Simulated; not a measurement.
# Optical response of BiTeI

BiTeI in the trigonal space group P3m1; a = 4.262 Å and c = 6.584 Å. The run used PBEsol, from independent transitions between the bands, on a mesh of 9 × 9 × 5 k-points with the bands interpolated in between, with Gaussian lines of 0.17 eV full width.

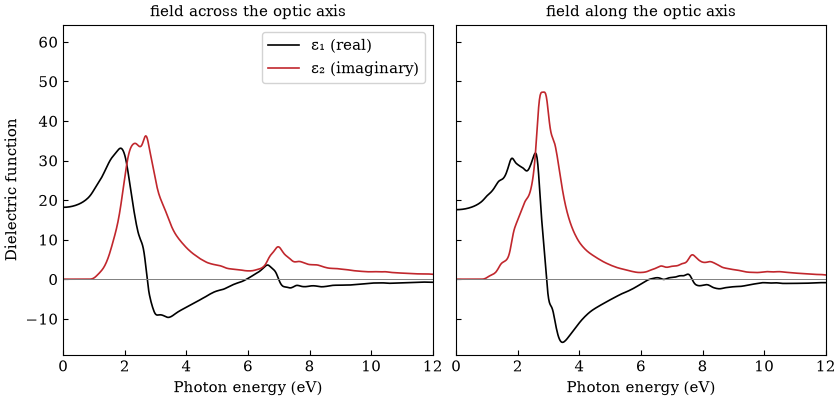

The curve of ε₁ starts from ε∞ = 18.17 with the field across the optic axis, which gives a refractive index of 4.26 for light well below the gap. ε₂ is largest at 2.7 eV, where it reaches 36.2, with a further clear peak at 7.0 eV. ε₁ first turns negative at 2.7 eV. With the field along the optic axis, ε₁ starts from 17.58 (an index of 4.19). ε₂ is largest at 2.9 eV, where it reaches 47.3, with a further clear peak at 7.7 eV. ε₁ first turns negative at 2.9 eV. The smallest vertical gap is 0.99 eV.

Local fields are left out. Two errors of the gap work against each other: PBEsol as a rule makes it too small, and leaving out spin–orbit coupling, which is sizeable for Bi, I and Te, as a rule makes it too large.

Values given without a source come from calculations.

Cost of the run (SCF, optical response and bands, PBEsol, BiTeI, 3 atoms, k-mesh 6×6×4, cutoff 420 eV, dense mesh 9×9×5): 55 s of wall time on 4 threads of Intel Xeon Platinum 8488C (Sapphire Rapids), shared host.
